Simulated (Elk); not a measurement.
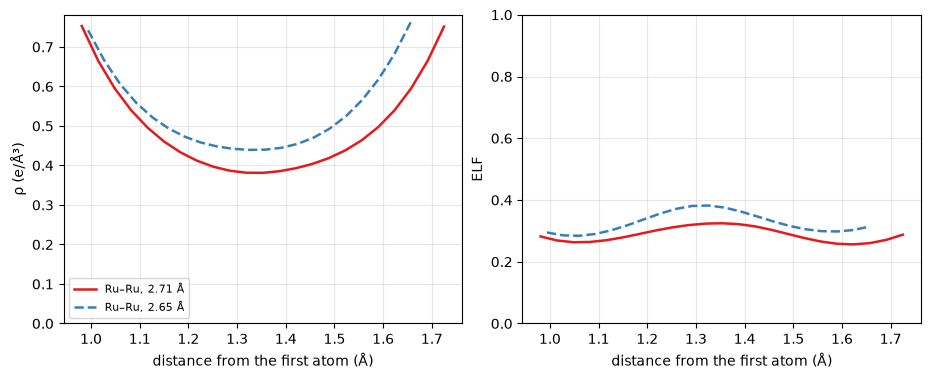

*Ru (slab). Electron density and ELF along straight lines between neighbouring atoms. The curves leave out the atomic cores.*

The calculation used Elk, Kohn-Sham DFT of a periodic cell, PBEsol, APW+lo light.

The calculation treats all electrons.

```cif
data_structure
_symmetry_space_group_name_H-M 'P 1'
_symmetry_Int_Tables_number 1
_cell_length_a 2.7058
_cell_length_b 2.7058
_cell_length_c 23.5638
_cell_angle_alpha 90.000
_cell_angle_beta 90.000
_cell_angle_gamma 120.000
_cell_volume 149.41
loop_
_atom_site_label
_atom_site_type_symbol
_atom_site_fract_x
_atom_site_fract_y
_atom_site_fract_z
_atom_site_occupancy
Ru1 Ru 0.33333 0.66667 0.31828 1
Ru2 Ru 0.66667 0.33333 0.40914 1
Ru3 Ru 0.33333 0.66667 0.50000 1
Ru4 Ru 0.66667 0.33333 0.59086 1
Ru5 Ru 0.33333 0.66667 0.68172 1
```

What can be read from the curves?

Answer. Ru–Ru (2.71 Å): the density is about 0.38 e/Å³ at the midpoint; the ELF is about 0.30 at the midpoint: no shared electron pair shows on this line.
Ru–Ru (2.65 Å): ρ is about 0.44 e/Å³ halfway; the ELF is about 0.40 at the midpoint (no localised pair shows between them).

The Elk run behind this (5 atoms in its input) took 55 s of wall time on 8 threads of Arm Neoverse V2. The command was `OMP_NUM_THREADS=8 elk`. The host was shared with other jobs.
